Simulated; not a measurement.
## RbCaBr$_{3}$: single-point calculation

RbCaBr$_{3}$ (Cm, 5 atoms in the cell), computed with DFT BLYP, scalar-relativistic, plane waves, PAW, no spin polarisation.

The structure derives from a Materials Project entry. It belongs to a series of runs on one base structure; here: as before, with the keys of group rho set back to the reference's. Figures and captions count atoms from 1; the log counts them from 0 in places.

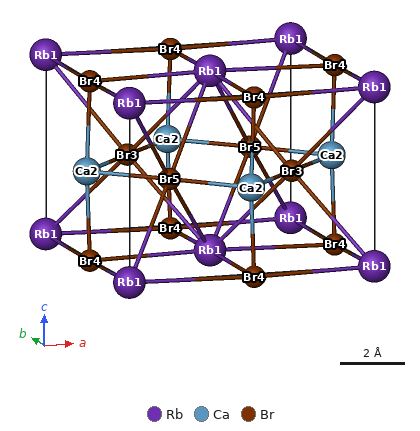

Fig. 1: The input geometry (ball-and-stick view of the cell 2 times as large as that of the calculation, set on its symmetry axes, seen slightly off an axis; atoms are numbered from 1 in the order of the input).

### Input file
```yaml
crystal:
  lattice:
    - [4.060041, -4.061888, 0.0]
    - [4.060041, 4.061888, 0.0]
    - [-0.00883, 0.0, 5.740419]
  atoms:
    - { symbol: Rb, position: [0.998364, 0.998364, 0.998102] }
    - { symbol: Ca, position: [0.495148, 0.495148, 0.483013] }
    - { symbol: Br, position: [0.495605, 0.998461, 0.485819] }
    - { symbol: Br, position: [0.507701, 0.507701, 0.983957] }
    - { symbol: Br, position: [0.998461, 0.495605, 0.485819] }
basis:
  ecutwfc: 420
kpoints:
  mp_grid: { grid: [4, 4, 4] }
hamiltonian:
  xc: blyp
scf:
  occupations: { method: gaussian, width: 0.1 }
  max_iter: 50
output:
  forces: true
  stress: true
  eigenvalues: true
```

Run as:
```bash
dft run input.yaml --threads 1 --pin off --max-ram 1331MiB --backend cpu --events-out ev --progress --plain --runs-dir out
```

### Log
```
Engine: dft, x86_64-unknown-linux-gnu
Pseudopotentials: kind: paw
Pseudopotential: Rb, paw, valence charge 9, recommended cutoff 420 eV (normal), Rb.paw
Pseudopotential: Ca, paw, valence charge 10, recommended cutoff 420 eV (normal), Ca.paw
Pseudopotential: Br, paw, valence charge 7, recommended cutoff 420 eV (normal), Br.paw
Functional definition: BLYP
  parameter beta = 0.0042
  parameter a = 0.04918
  parameter b = 0.132
  parameter c = 0.2533
  parameter d = 0.349
  exchange = b88_x(beta = beta)
  correlation = lyp_c(a = a, b = b, c = c, d = d)
Crystal: 5 atoms, lattice volume = 189.335 Å³
Basis set: ecut = 420 eV, 3743 PW (Γ), exchange–correlation on 80×80×80 points (8 copies of the dense FFT grid, shifted against one another)
Bands: 25, of which v1, the nominal top of the filled ones, is band 20 counted from 1 (19 counted from 0)
Symmetry: 2 space group operations
Space group: Cm (ITA 8), of the structure as read, at distance tolerance 5.7e-5 Å
k-points: 24 of 64 (time reversal used)
Non-local potential: Rb, projectors of the file, l = 0: 3, l = 1: 2, l = 2: 2
Non-local potential: Ca, projectors of the file, l = 0: 3, l = 1: 2, l = 2: 2
Non-local potential: Br, projectors of the file, l = 0: 2, l = 1: 2, l = 2: 2
PAW form: soft (Blöchl's): semilocal exchange-correlation on the pseudo side does not see the compensation charge
PAW frozen core: Rb, regenerated for the run's functional, and the local potential with it (the file was generated under x = pbe(κ = 0.804, μ = 0.2195149727645171), c = pbe(β = 0.06672455060314922))
PAW frozen core: Ca, regenerated for the run's functional, and the local potential with it (the file was generated under x = pbe(κ = 0.804, μ = 0.2195149727645171), c = pbe(β = 0.06672455060314922))
PAW frozen core: Br, regenerated for the run's functional, and the local potential with it (the file was generated under x = pbe(κ = 0.804, μ = 0.2195149727645171), c = pbe(β = 0.06672455060314922))
PAW one-centre angular grid: Rb, 110 points (default); XC on 64 Gauss nodes
PAW one-centre angular grid: Ca, 110 points (default); XC on 64 Gauss nodes
PAW one-centre angular grid: Br, 110 points (default); XC on 64 Gauss nodes
Initial density: superposition of atomic densities (neutral atoms: chi_scale 0, normalization atom), corrected by the library's trained network
Initial wavefunctions: pseudopotential atomic-orbital guess
Functional: x = b88, c = lyp
SCF iter   1: F=—  HF=-13496.859663 eV  |F-HF|=—  |Δ(HF+E_count)|=         —  Δρ=3.67e-3  dr2=2.67e-2  ethr=1.77e-3  ⟨swp⟩=10.1  Hψ=3754  notcnv=0
preconditioner: auto → Resta (q_TF=auto, 2.106 Å⁻¹)  ε∞=2.8  [insulator: Δε(μ)=4.110 eV  Ē_g=10.868 eV  σ=0.100 eV  W_gap=1.00  n_scr=26 (ndim 8)  ℏωp=14.8 eV  f_vac=0.054  D(μ)=0.00/eV (n_scr^D=0)  ε∞_Penn≈2.8]
SCF iter   2: F=—  HF=-13496.854266 eV  |F-HF|=—  |Δ(HF+E_count)|=   5.40e-3  Δρ=1.27e-3  dr2=1.47e-3  ethr=6.68e-5  ⟨swp⟩=2.3  Hψ=1099  notcnv=0  defer=2
SCF iter   3: F=—  HF=-13496.854045 eV  |F-HF|=—  |Δ(HF+E_count)|=   2.21e-4  Δρ=4.31e-4  dr2=1.66e-4  ethr=3.68e-6  ⟨swp⟩=2.9  Hψ=1186  notcnv=0
automatic band count: iteration 3 solves 24 bands in place of 25: the levels show a gap, and the empty bands left out lie too high to hold charge; the band table lists the bands solved (type scf.n_extra_bands for more)
SCF iter   4: F=—  HF=-13496.854067 eV  |F-HF|=—  |Δ(HF+E_count)|=   2.18e-5  Δρ=6.64e-5  dr2=9.94e-6  ethr=4.16e-7  ⟨swp⟩=2.6  Hψ=1023  notcnv=0
SCF iter   5: F=—  HF=-13496.854069 eV  |F-HF|=—  |Δ(HF+E_count)|=   2.59e-6  Δρ=1.18e-5  dr2=4.74e-7  ethr=2.49e-8  ⟨swp⟩=2.0  Hψ=991  notcnv=0
SCF iter   6: F=-13496.854070 eV  HF=-13496.854070 eV  |F-HF|=4.59e-9  |Δ(HF+E_count)|=   2.58e-7  Δρ=2.73e-6  dr2=2.57e-8  ethr=2.50e-10  ⟨swp⟩=7.6  Hψ=2926  notcnv=0
SCF 1 converged in 6 iterations: F = -13496.854070 eV  dr2 = 2.57e-8
  greatest PAW one-centre occupation: 0.996 electrons in one spin orbital (limit 2), on the Ca atom at site 1 (counted from 0), in its partial waves of l = 0
```

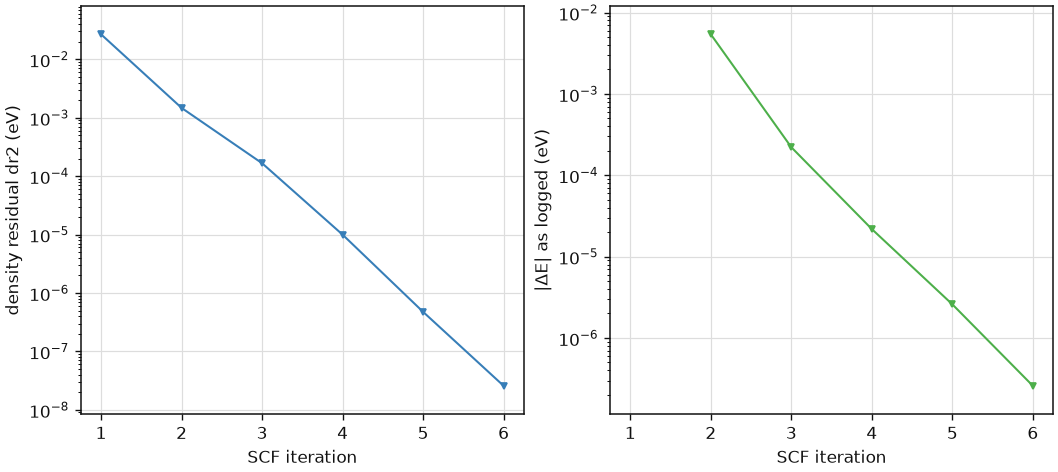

Fig. 2: Convergence of the self-consistent field: density residual dr2 and size of the energy change against the SCF iteration. The residual falls at every step.

```
SCF converged after 6 iterations
Free energy (F): -13496.854070 eV
Harris-Foulkes:  -13496.854070 eV  (|F-HF|=4.59e-9)
Internal energy: -13496.854070 eV  (E = F + TS)
E sigma→0 (E₀):  -13496.854070 eV
Fermi energy:    3.924240 eV
--- Per-component energies (eV) ---
  E_band       = -327.661686
  E_kinetic    = 873.543537
  E_local      = -2295.506854  (includes V_loc(G=0)·N_el)
  E_nonlocal   = 452.240577
  E_hartree    = 695.477887
  E_xc         = -1058.141158
  E_vxc        = -610.886898  (∫ρ·V_xc dr)
  E_paw        = -10275.736227  (= ΣΔE_a)
  E_vpaw       = -138.008719  (= ΣTr[D̂ρ^β])
  E_aug_tail   = -0.000007  (compensation charges beyond the density's cutoff)
  E_ewald      = -1889.054590
  E_core_change = 0.322766  (= ΣΔE_core)
  E_smearing   = -0.000000  (= −TS)
  E_closure    = 0.000000  (closes the sum)
  Σ components = -13496.854070   (vs F -13496.854070, Δ=0.00e0)
--- Forces (eV/Å), atoms counted from 1 ---
  atom   1  Rb    -0.00934230     0.00000000    -0.00697005
  atom   2  Ca     0.09209456     0.00000000     0.03012037
  atom   3  Br    -0.02834489    -0.02720884    -0.01372188
  atom   4  Br    -0.02613298     0.00000000     0.00426620
  atom   5  Br    -0.02834489     0.02720884    -0.01372188
  max |Σ_I F_I| component: 7.05e-5 eV/Å
--- Stress (GPa, compression-positive) ---
        0.884395       0.000000       0.011244
        0.000000       0.882387      -0.000000
        0.011244      -0.000000       0.872729
  P = ⅓ Tr σ = 0.8798 GPa (8.798 kbar)
--- Band table (eV; the first three rows and the last of 24) ---
  k-point 0: bands = ["-37.2530", "-23.5726", "-18.3304", "-18.3301", "-18.3296", "-11.1471", "-10.8440", "-10.8414", "-7.5987", "-7.5986", "-7.5983", "0.1624", "0.1628", "0.1641", "1.3544", "1.3555", "1.3572", "1.6021", "1.6061", "1.6062", "5.9495", "6.6554", "6.6572", "6.6667"]
  k-point 1: bands = ["-37.2529", "-23.5725", "-18.3372", "-18.3302", "-18.3300", "-11.1015", "-10.8452", "-10.8427", "-7.5973", "-7.5972", "-7.5940", "0.0781", "0.2388", "0.2422", "1.1470", "1.2136", "1.2311", "1.2997", "1.5311", "1.5314", "6.5903", "6.7122", "7.0902", "7.0937"]
  k-point 2: bands = ["-37.2529", "-23.5724", "-18.3448", "-18.3301", "-18.3299", "-11.0547", "-10.8495", "-10.8415", "-7.5960", "-7.5959", "-7.5895", "0.0025", "0.3446", "0.3525", "0.7648", "1.0349", "1.0483", "1.2293", "1.4900", "1.4919", "6.7773", "7.4943", "7.5897", "7.6172"]
  k-point 23: bands = ["-37.2528", "-23.5720", "-18.3451", "-18.3449", "-18.3443", "-10.8466", "-10.8465", "-10.8440", "-7.6103", "-7.6100", "-7.6098", "-0.8783", "0.3070", "0.3078", "0.3108", "0.5388", "0.5453", "1.8929", "1.8935", "1.8980", "7.4041", "8.1625", "8.2027", "8.2038"]
```

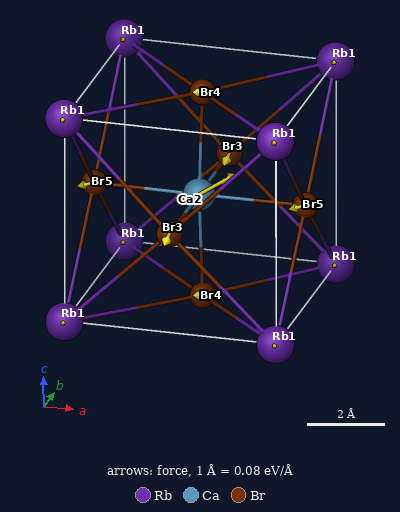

Fig. 3: Forces on the atoms as yellow arrows (ball-and-stick view of the cell of the calculation, seen at an oblique angle; atoms are numbered from 1 in the order of the input). The largest act on Ca2 (0.10 eV/Å); Br3, Br5 (0.04 eV/Å). The geometry is not a stationary point of this energy.

### Results in brief

| quantity | value |
| --- | --- |
| outcome | converged |
| space group (tolerance 0.01 Å) | Cm (8) |
| electrons treated | 40 |
| free energy | −13496.8541 eV |
| Fermi energy | 3.924 eV |
| gap on the k-point mesh | 4.05 eV |
| pressure | 0.88 GPa |
| largest force (length of the vector) | 0.097 eV/Å |
| hardware | 1 thread of an x86-64 CPU, shared host |
| wall time | 8.2 s |
| peak memory | 0.45 GiB |
